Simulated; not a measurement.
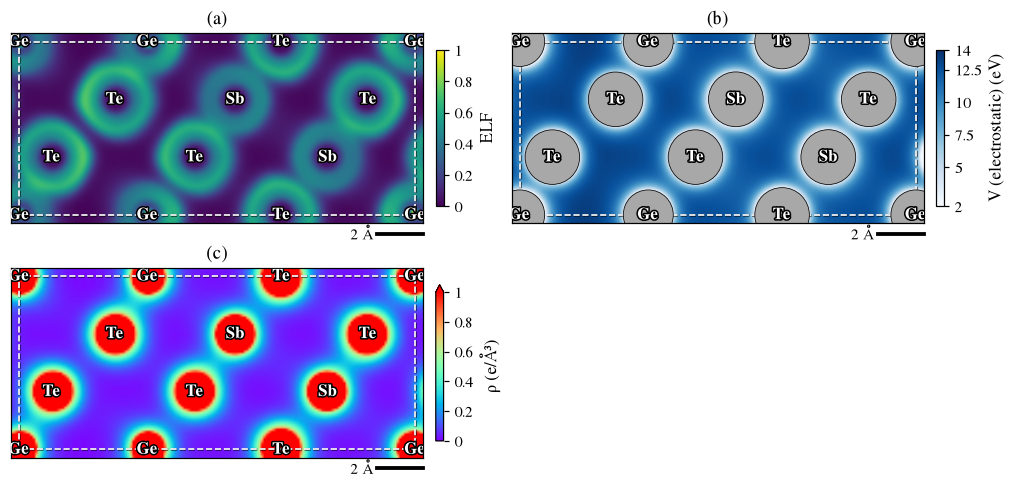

*Ge₂Sb₂Te₅. (a) electron localisation function; (b) electrostatic potential energy of an electron; (c) valence charge density (pseudo) on the (110) plane of the conventional cell. Grey discs cover the atomic cores in the potential map.*

Space group P-3m1; a point of a scan over the structure, not its minimum; a structure from a database of computed crystals, not necessarily the ambient phase; computed pressure about −3 GPa in this cell; PAW files of the earlier set (soft_1).

The calculation used DFT PBEsol, scalar-relativistic, plane waves, PAW.

> Read the bonding off the picture.

- The section cuts through Ge, Sb and Te sites.
- Ge–Te (2.87 Å): ρ is about 0.33 e/Å³ halfway; the ELF peaks at about 0.70 in the valence shell of Te, 1.3 Å from its nucleus, and is about 0.65 at the midpoint.
- Sb–Te (3.05 Å): ρ at the midpoint is about 0.29 e/Å³; the ELF peaks at about 0.65 in the valence shell of Te, 1.3 Å from its nucleus, and is about 0.60 at the midpoint.
- Sb–Te (3.20 Å): the density is about 0.22 e/Å³ at the midpoint; the ELF peaks at about 0.60 in the valence shell of Te, 1.2 Å from its nucleus, and is about 0.45 at the midpoint.
- Ge–Te (3.23 Å): ρ at the midpoint is about 0.17 e/Å³; the ELF is about 0.35 at the midpoint.
- Between the atoms the lowest density in this plane is 0.009 e/Å³.
- The features right at Ge lie inside the PAW spheres, where the map follows smoothed inner orbitals and isn't to be read closely.
- Outside the cores the potential energy rises away from the atoms and is highest about 2.7 Å from the nearest atoms; its zero is arbitrary.

Run time: the PBEsol single point behind this (9 atoms in its input) needed 43 s (wall time) on 2 threads of Arm Neoverse N1, with a peak memory of 0.8 GiB. Launch command: `dft run input.yaml --threads 2 --pin off --max-ram 4096MiB --backend cpu --events-out ev --progress --plain --runs-dir out`. The host was shared, so the time is rough. The program was a development build.
